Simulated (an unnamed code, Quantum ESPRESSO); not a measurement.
# LiC (Immm): modes at Γ and the response to a field, part 2 of 3

Aim: the zone-centre modes of LiC (Immm).

Quantum ESPRESSO 7.5; DFT LDA, scalar-relativistic, plane waves, GBRV ultrasoft pseudopotentials.

So far. Step 2 (A probe with smearing): A gap of 3.5 eV opens on this mesh, so the crystal is taken as an insulator; the start stands at -1.0 GPa. Step 4 (Ground state): The cell stands at -0.050 GPa, close enough for phonons. The relaxed cell has a, b, c = 3.505, 4.741, 5.196 Å (conventional setting).

## 5. Linear response at Γ

At q = 0 one unit cell holds all displacements; symmetry groups them into irreducible representations that are solved one by one. The response to a field gives ε∞ and the Born charges, which polar modes need.

ph.in

```
phonons
 &inputph
    prefix='x',
    outdir='./tmp',
    fildyn='g.dyn',
    tr2_ph=1.0d-18,
    epsil=.true.,
 /
0.000000000 0.000000000 0.000000000
```

Started as:

```
$ OMP_NUM_THREADS=1 mpirun -n 4 ph.x -nk 4 -in ph.in > ph.out
```

The program printed:

```text
[banners, grids, parts of the stress and lines that vanish by symmetry left out]
[banner, memory and clock lines left out]
Program PHONON v.7.5

     ./tmp/x.save/

     IMPORTANT: XC functional enforced from input :
     Exchange-correlation= PZ
                           (   1   1   0   0   0   0   0)
     Any further DFT definition will be discarded
     Please, verify this is what you really want

     G-vector sticks info

     Reading collected, re-writing distributed wavefunctions in ./tmp/

     Number and degeneracy of irreps per q-point
       N         xq(1)         xq(2)         xq(3)   N irreps
       1   0.000000000   0.000000000   0.000000000      12
     No degeneracy

     Calculation of q =    0.0000000   0.0000000   0.0000000

     phonons

     bravais-lattice index     =            0
     lattice parameter (alat)  =       7.4250  a.u.
     unit-cell volume          =     291.2873 (a.u.)^3
     number of atoms/cell      =            4
     number of atomic types    =            2
     kinetic-energy cut-off    =      45.0000  Ry
     charge density cut-off    =     270.0000  Ry
     convergence threshold     =      1.0E-18
     beta                      =       0.7000
     number of iterations used =            4
     Exchange-correlation= PZ
                           (   1   1   0   0   0   0   0)

     celldm(1)=    7.42504  celldm(2)=    0.00000  celldm(3)=    0.00000
     celldm(4)=    0.00000  celldm(5)=    0.00000  celldm(6)=    0.00000

     crystal axes: (cart. coord. in units of alat)
               a(1) = ( -0.4460  0.6033  0.6612 )
               a(2) = (  0.4460 -0.6033  0.6612 )
               a(3) = (  0.4460  0.6033 -0.6612 )

     reciprocal axes: (cart. coord. in units 2 pi/alat)
               b(1) = (  0.0000  0.8288  0.7562 )
               b(2) = (  1.1211  0.0000  0.7562 )
               b(3) = (  1.1211  0.8288  0.0000 )

     Atoms inside the unit cell:

     Cartesian axes

     site n.  atom      mass           positions (alat units)
        1  Li      6.9400   tau(    1) = (   -0.00000    0.60328    0.31556  )
        2  Li      6.9400   tau(    2) = (    0.44601    0.00000    0.34560  )
        3  C      12.0110   tau(    3) = (    0.00000    0.15915   -0.00000  )
        4  C      12.0110   tau(    4) = (    0.00000    1.04741    0.00000  )

     Computing dynamical matrix for
                    q = (   0.0000000   0.0000000   0.0000000 )

      9 Sym.Ops. (with q -> -q+G )

     G cutoff =  377.0520  (  21835 G-vectors)     FFT grid: ( 40, 40, 40)
     G cutoff =  251.3680  (  11821 G-vectors)  smooth grid: ( 32, 32, 32)
     number of k points=    95
                       cart. coord. in units 2pi/alat
        k(    1) = (   0.0000000   0.0000000   0.0000000), wk =   0.0039062
        k(    2) = (   0.1401328   0.1036001   0.0000000), wk =   0.0156250
        k(    3) = (   0.2802656   0.2072002   0.0000000), wk =   0.0156250
        [... further k-points left out ...]

     PseudoPot. # 1 for Li read from file:
     ./pseudo/Li.upf
     Pseudo is Ultrasoft, Zval =  3.0

     PseudoPot. # 2 for C  read from file:
     ./pseudo/C.upf
     Pseudo is Ultrasoft + core correction, Zval =  4.0

     Mode symmetry, D_2h (mmm)  point group:

     Electric field:
     Dielectric constant
     Born effective charges as d Force / d E

     Atomic displacements:
     There are   12 irreducible representations

     Representation     1      1 modes -  To be done

     Representation     2      1 modes -  To be done

     Representation     3      1 modes -  To be done

     Representation     4      1 modes -  To be done

     Representation     5      1 modes -  To be done

     Representation     6      1 modes -  To be done

     Representation     7      1 modes -  To be done

     Representation     8      1 modes -  To be done

     Representation     9      1 modes -  To be done

     Representation    10      1 modes -  To be done

     Representation    11      1 modes -  To be done

     Representation    12      1 modes -  To be done

     Alpha used in Ewald sum =   2.7000

     Electric Fields Calculation

      thresh= 1.000E-02 alpha_mix =  0.700 |ddv_scf|^2 =  5.582E-07

      [... iterations left out ...]
      thresh= 2.251E-10 alpha_mix =  0.700 |ddv_scf|^2 =  1.575E-19

     End of electric fields calculation

          Dielectric constant in cartesian axis

          (       3.134316338      -0.000000000       0.000000000 )
          (       0.000000000       3.996785371       0.000000000 )
          (       0.000000000      -0.000000000       3.438683277 )

          Effective charges (d Force / dE) in cartesian axis without acoustic sum rule applied (asr)

           atom    1  Li    Mean Z*:        0.90033
      Ex  (        0.93046       -0.00000        0.00000 )
      Ey  (        0.00000        0.85480        0.00000 )
      Ez  (       -0.00000        0.00000        0.91575 )
           atom    2  Li    Mean Z*:        0.90033
      Ex  (        0.93046       -0.00000        0.00000 )
      Ey  (       -0.00000        0.85480       -0.00000 )
      Ez  (        0.00000        0.00000        0.91575 )
           atom    3  C     Mean Z*:       -0.90647
      Ex  (       -0.93641       -0.00000        0.00000 )
      Ey  (       -0.00000       -0.86128        0.00000 )
      Ez  (        0.00000       -0.00000       -0.92172 )
           atom    4  C     Mean Z*:       -0.90647
      Ex  (       -0.93641        0.00000        0.00000 )
      Ey  (       -0.00000       -0.86128       -0.00000 )
      Ez  (        0.00000       -0.00000       -0.92172 )

          Effective charges Sum: Mean:       -0.01227
             -0.01190       -0.00000        0.00000
             -0.00000       -0.01297       -0.00000
              0.00000        0.00000       -0.01194

          Effective charges (d Force / dE) in cartesian axis with asr applied:
           atom    1  Li    Mean Z*:        0.90340
      E*x (        0.93343        0.00000       -0.00000 )
      E*y (        0.00000        0.85804        0.00000 )
      E*z (       -0.00000        0.00000        0.91873 )
           atom    2  Li    Mean Z*:        0.90340
      E*x (        0.93343       -0.00000       -0.00000 )
      E*y (       -0.00000        0.85804       -0.00000 )
      E*z (       -0.00000        0.00000        0.91873 )
           atom    3  C     Mean Z*:       -0.90340
      E*x (       -0.93343       -0.00000       -0.00000 )
      E*y (       -0.00000       -0.85804        0.00000 )
      E*z (       -0.00000        0.00000       -0.91873 )
           atom    4  C     Mean Z*:       -0.90340
      E*x (       -0.93343        0.00000        0.00000 )
      E*y (        0.00000       -0.85804       -0.00000 )
      E*z (        0.00000       -0.00000       -0.91873 )

     Representation #   1 mode #   1

     Self-consistent Calculation

      thresh= 1.000E-02 alpha_mix =  0.700 |ddv_scf|^2 =  1.217E-06

      [... iterations left out ...]
      thresh= 1.189E-10 alpha_mix =  0.700 |ddv_scf|^2 =  4.899E-21

     End of self-consistent calculation

     Convergence has been achieved

     Representation #   2 mode #   2

     Self-consistent Calculation

      thresh= 1.000E-02 alpha_mix =  0.700 |ddv_scf|^2 =  3.847E-06

      [... iterations left out ...]
      thresh= 3.478E-10 alpha_mix =  0.700 |ddv_scf|^2 =  1.003E-19

     End of self-consistent calculation

     Convergence has been achieved

     Representation #   3 mode #   3

     Self-consistent Calculation

      thresh= 1.000E-02 alpha_mix =  0.700 |ddv_scf|^2 =  4.073E-07

      [... iterations left out ...]
      thresh= 1.471E-10 alpha_mix =  0.700 |ddv_scf|^2 =  1.980E-21

     End of self-consistent calculation

     Convergence has been achieved

     Representation #   4 mode #   4

     Self-consistent Calculation

[...]
[... iterations left out ...]
[...]
End of self-consistent calculation

     Convergence has been achieved

     Representation #   5 mode #   5

     Self-consistent Calculation

[...]
[... iterations left out ...]
[...]
End of self-consistent calculation

     Convergence has been achieved

     Representation #   6 mode #   6

     Self-consistent Calculation

[...]
[... iterations left out ...]
[...]
End of self-consistent calculation

     Convergence has been achieved

     Representation #   7 mode #   7

     Self-consistent Calculation

[...]
[... iterations left out ...]
[...]
End of self-consistent calculation

     Convergence has been achieved

     Representation #   8 mode #   8

     Self-consistent Calculation

[...]
[... iterations left out ...]
[...]
End of self-consistent calculation

     Convergence has been achieved

     Representation #   9 mode #   9

     Self-consistent Calculation

[...]
[... iterations left out ...]
[...]
End of self-consistent calculation

     Convergence has been achieved

     Representation #  10 mode #  10

     Self-consistent Calculation

[...]
[... iterations left out ...]
[...]
End of self-consistent calculation

     Convergence has been achieved

     Representation #  11 mode #  11

     Self-consistent Calculation

      thresh= 1.000E-02 alpha_mix =  0.700 |ddv_scf|^2 =  4.521E-06

      [... iterations left out ...]
      thresh= 2.688E-10 alpha_mix =  0.700 |ddv_scf|^2 =  1.614E-19

     End of self-consistent calculation

     Convergence has been achieved

     Representation #  12 mode #  12

     Self-consistent Calculation

      thresh= 1.000E-02 alpha_mix =  0.700 |ddv_scf|^2 =  6.359E-07

      [... iterations left out ...]
      thresh= 1.321E-09 alpha_mix =  0.700 |ddv_scf|^2 =  1.324E-19

     End of self-consistent calculation

     Convergence has been achieved

     Number of q in the star =    1
     List of q in the star:
          1   0.000000000   0.000000000   0.000000000

          Dielectric constant in cartesian axis

          (       3.134316338      -0.000000000       0.000000000 )
          (       0.000000000       3.996785371       0.000000000 )
          (       0.000000000      -0.000000000       3.438683277 )

          Effective charges (d Force / dE) in cartesian axis without acoustic sum rule applied (asr)

           atom    1  Li    Mean Z*:        0.90033
      Ex  (        0.93046       -0.00000        0.00000 )
      Ey  (        0.00000        0.85480        0.00000 )
      Ez  (       -0.00000        0.00000        0.91575 )
           atom    2  Li    Mean Z*:        0.90033
      Ex  (        0.93046       -0.00000        0.00000 )
      Ey  (       -0.00000        0.85480       -0.00000 )
      Ez  (        0.00000        0.00000        0.91575 )
           atom    3  C     Mean Z*:       -0.90647
      Ex  (       -0.93641       -0.00000        0.00000 )
      Ey  (       -0.00000       -0.86128        0.00000 )
      Ez  (        0.00000       -0.00000       -0.92172 )
           atom    4  C     Mean Z*:       -0.90647
      Ex  (       -0.93641        0.00000        0.00000 )
      Ey  (       -0.00000       -0.86128       -0.00000 )
      Ez  (        0.00000       -0.00000       -0.92172 )

          Effective charges Sum: Mean:       -0.01227
             -0.01190       -0.00000        0.00000
             -0.00000       -0.01297       -0.00000
              0.00000        0.00000       -0.01194

          Effective charges (d Force / dE) in cartesian axis with asr applied:
           atom    1  Li    Mean Z*:        0.90340
      E*x (        0.93343        0.00000       -0.00000 )
      E*y (        0.00000        0.85804        0.00000 )
      E*z (       -0.00000        0.00000        0.91873 )
           atom    2  Li    Mean Z*:        0.90340
      E*x (        0.93343       -0.00000       -0.00000 )
      E*y (       -0.00000        0.85804       -0.00000 )
      E*z (       -0.00000        0.00000        0.91873 )
           atom    3  C     Mean Z*:       -0.90340
      E*x (       -0.93343       -0.00000       -0.00000 )
      E*y (       -0.00000       -0.85804        0.00000 )
      E*z (       -0.00000        0.00000       -0.91873 )
           atom    4  C     Mean Z*:       -0.90340
      E*x (       -0.93343        0.00000        0.00000 )
      E*y (        0.00000       -0.85804       -0.00000 )
      E*z (        0.00000       -0.00000       -0.91873 )

     Diagonalizing the dynamical matrix

     q = (    0.000000000   0.000000000   0.000000000 )

 **************************************************************************
     freq (    1) =      -0.346096 [THz] =     -11.544522 [cm-1]
     freq (    2) =      -0.341242 [THz] =     -11.382606 [cm-1]
     freq (    3) =      -0.295881 [THz] =      -9.869529 [cm-1]
     freq (    4) =       9.019482 [THz] =     300.857538 [cm-1]
     freq (    5) =       9.901875 [THz] =     330.291011 [cm-1]
     freq (    6) =      10.917153 [THz] =     364.157027 [cm-1]
     freq (    7) =      11.988797 [THz] =     399.903237 [cm-1]
     freq (    8) =      12.050246 [THz] =     401.952934 [cm-1]
     freq (    9) =      13.080359 [THz] =     436.313798 [cm-1]
     freq (   10) =      13.785536 [THz] =     459.835981 [cm-1]
     freq (   11) =      14.810412 [THz] =     494.022155 [cm-1]
     freq (   12) =      57.778111 [THz] =    1927.270342 [cm-1]
 **************************************************************************

     Mode symmetry, D_2h (mmm)  point group:

     freq (   1-   1) =        -11.5  [cm-1]   --> B_2u            I
     freq (   2-   2) =        -11.4  [cm-1]   --> B_3u            I
     freq (   3-   3) =         -9.9  [cm-1]   --> B_1u            I
     freq (   4-   4) =        300.9  [cm-1]   --> B_2g            R
     freq (   5-   5) =        330.3  [cm-1]   --> B_3g            R
     freq (   6-   6) =        364.2  [cm-1]   --> B_1g            R
     freq (   7-   7) =        399.9  [cm-1]   --> B_2u            I
     freq (   8-   8) =        402.0  [cm-1]   --> B_1u            I
     freq (   9-   9) =        436.3  [cm-1]   --> B_2g            R
     freq (  10-  10) =        459.8  [cm-1]   --> B_3u            I
     freq (  11-  11) =        494.0  [cm-1]   --> A_g             R
     freq (  12-  12) =       1927.3  [cm-1]   --> A_g             R
```

Numbers from this step:

```yaml
miss_of_the_charge_sum_rule: 0.01296 e
largest_acoustic_frequency_at_the_zone_centre_before_the_sum_rule: -11.54 cm⁻¹
highest_optical_zone_centre_mode_no_lo_to_term: 1927 cm⁻¹
lowest_optical_zone_centre_mode: 300.9 cm⁻¹
mean_high_frequency_dielectric_constant: 3.523
largest_born_charge_in_size_third_of_the_trace: 0.9065 e
```

Born charge (rows field, columns displacement), before the sum rule (e), principal values of the symmetric part by kind of site:

```csv
atom,atoms with these values,low,middle,high,mean
Li1,2,0.8548,0.9158,0.9305,0.9004
C3,2,-0.9364,-0.9217,-0.8613,-0.9065
```

In full for C3:

```
-0.9364  0.0000  0.0000
 0.0000 -0.8613  0.0000
 0.0000  0.0000 -0.9217
```

High-frequency dielectric tensor:

```
3.13 0.00 0.00
0.00 4.00 0.00
0.00 0.00 3.44
```

The acoustic modes at Γ come out as far as 11.5 cm⁻¹ from zero, where they should vanish, a sizeable error of basis and grid; the Born charges miss their sum rule by 0.013 e, which is good.

## 6. Zone-centre analysis

A rigid shift of the crystal must cost nothing, but grids and finite bases break this; the acoustic sum rule is imposed before the matrix is diagonalised again. With Born charges the intensities follow, and the static dielectric tensor.

dynmat.in

```
 &input
    fildyn='g.dyn',
    asr='simple',
    fileig='dynmat.eig',
    lperm=.true.,
 /
```

Started as:

```
$ dynmat.x -in dynmat.in > dynmat.out
```

The program printed:

```text
[banner, memory and clock lines left out]
Program DYNMAT v.7.5

     Reading Dynamical Matrix from file g.dyn
     ...Force constants read
     ...epsilon and Z* read
     A direction for q was not specified:TO-LO splitting will be absent

     Polarizability (A^3 units)
     multiply by 0.543157 for Clausius-Mossotti correction
         7.331180    0.000000    0.000000
        -0.000000   10.293681   -0.000000
         0.000000    0.000000    8.376652

     IR activities are in (D/A)^2/amu units

# mode   [cm-1]    [THz]      IR
    1     -0.00   -0.0000    0.0000
    2      0.00    0.0000    0.0000
    3      0.00    0.0000    0.0000
    4    301.00    9.0236    0.0000
    5    330.65    9.9127    0.0000
    6    364.26   10.9201    0.0000
    7    400.13   11.9955    9.1402
    8    402.09   12.0544    8.8546
    9    436.69   13.0915    0.0000
   10    460.07   13.7925    7.7234
   11    494.16   14.8145    0.0000
   12   1927.27   57.7782    0.0000

Electronic dielectric permittivity tensor (relative, adimensional)
         3.134316    0.000000    0.000000
        -0.000000    3.996785   -0.000000
         0.000000    0.000000    3.438683

 ... with zone-center polar mode contributions
         5.955247   -0.000000    0.000000
        -0.000000    5.799760    0.000000
         0.000000    0.000000    6.144794

1 [cm-1]
[end of the log left out, with the tail of the file of modes that dynmat.x writes under the same name]
```

This step gave:

```yaml
lowest_optical_zone_centre_mode: 301 cm⁻¹
mean_static_dielectric_constant: 5.967
```

Unit eigenvectors of the mass-weighted matrix after the sum rule; no LO-TO term. The modes at Γ (shares of kinetic energy by element, %):

```csv
mode,frequency (cm⁻¹),Li %,C %
1,0.0,37,63
2,0.0,37,63
3,0.0,37,63
4,301.0,3,97
5,330.6,100,0
6,364.3,0,100
7,400.1,63,37
8,402.1,63,37
9,436.7,97,3
10,460.1,63,37
11,494.2,100,0
12,1927.3,0,100
```

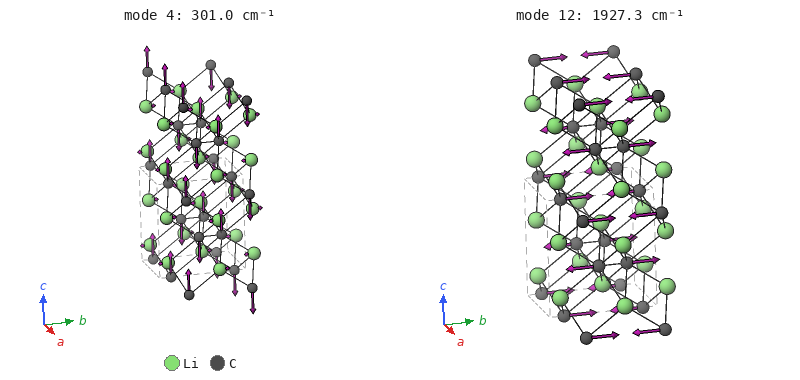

Displacement patterns of modes 4 and 12 at Γ; arrows are exaggerated. 2×1×2 conventional cells are drawn. Some periodic images of atoms are drawn too.

Degenerate modes summed, no LO-TO term. Lines of the infrared spectrum (strongest = 100):

| position (cm⁻¹) | IR intensity, relative |
| --- | --- |
| 301 | 0.0 |
| 331 | 0.0 |
| 364 | 0.0 |
| 400 | 100 |
| 402 | 97 |
| 437 | 0.0 |
| 460 | 84 |
| 494 | 0.0 |
| 1927 | 0.0 |

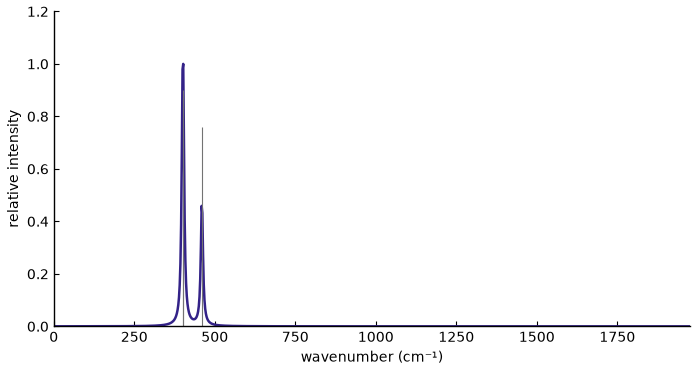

The infrared spectrum, broadened with Lorentzians of width 8 cm⁻¹; bars mark the lines.

Static dielectric tensor (ions relaxed, fixed cell):

```
5.96 0.00 0.00
0.00 5.80 0.00
0.00 0.00 6.14
```

The rule also moves an optical mode by 0.4 cm⁻¹.

## 7. Sum rules set otherwise: a sum rule for molecules or wires on a crystal

This rule also removes rotations, which suits molecules and not a crystal; it is tried to see the harm.

dynmat.in

```
 &input
    fildyn='g.dyn',
    asr='zero-dim',
    fileig='dynmat.eig',
    lperm=.true.,
 /
```

Started as:

```
$ dynmat.x -in dynmat.in > dynmat.out
```

The program printed:

```text
[banner, memory and clock lines left out]
Program DYNMAT v.7.5

     Reading Dynamical Matrix from file g.dyn
     ...Force constants read
     ...epsilon and Z* read
     Acoustic Sum Rule: || Z*(ASR) - Z*(orig)|| =    1.798218E+00
     Acoustic Sum Rule: ||dyn(ASR) - dyn(orig)||=    1.925155E-01
     A direction for q was not specified:TO-LO splitting will be absent

     Polarizability (A^3 units)
     multiply by 0.543157 for Clausius-Mossotti correction
         7.331180    0.000000    0.000000
        -0.000000   10.293681   -0.000000
         0.000000    0.000000    8.376652

     IR activities are in (D/A)^2/amu units

# mode   [cm-1]    [THz]      IR
    1     -0.00   -0.0000    0.0000
    2     -0.00   -0.0000    0.0000
    3     -0.00   -0.0000    0.0000
    4      0.00    0.0000    0.0000
    5      0.00    0.0000    0.0000
    6      0.00    0.0000    0.0000
    7    350.74   10.5148    0.2992
    8    376.53   11.2882    4.1534
    9    419.73   12.5830    4.8154
   10    439.59   13.1786    2.7471
   11    459.11   13.7636    5.3692
   12   1927.18   57.7754    0.0004

Electronic dielectric permittivity tensor (relative, adimensional)
         3.134316    0.000000    0.000000
        -0.000000    3.996785   -0.000000
         0.000000    0.000000    3.438683

 ... with zone-center polar mode contributions
         4.407169   -0.266667    0.678160
        -0.266667    5.541501   -0.156560
         0.678160   -0.156560    5.500540

[end of the log left out, with the tail of the file of modes that dynmat.x writes under the same name]
```

The program raised no error, yet the settings are not those of a careful run.

The fault: a sum rule for molecules or wires on a crystal; 3 optical modes are projected out to zero frequency, as if they were rotations, and the static dielectric tensor is spoilt.

For a crystal the rule has to be 'simple' or 'crystal'.

Zone-centre frequencies as printed; negative means imaginary. Modes:

| mode | frequency (cm⁻¹) |
| --- | --- |
| 1 | 0 |
| 2 | 0 |
| 3 | 0 |
| 4 | 0 |
| 5 | 0 |
| 6 | 0 |
| 7 | 350.7 |
| 8 | 376.5 |
| 9 | 419.7 |
| 10 | 439.6 |
| 11 | 459.1 |
| 12 | 1927 |

(Continued in part 3 of 3.)

[Host names and launcher messages were left out of these logs when they were recorded.]

[Logs are printed without paths, hosts, clocks, repeated set-up lines and the standing remarks that a program may print on its own settings, such as how far it seeks lower states.]

[Hosts, paths, dates, database ids (printed as entryN), source tags and the programs' standing remarks are cut or masked in the printed files.]
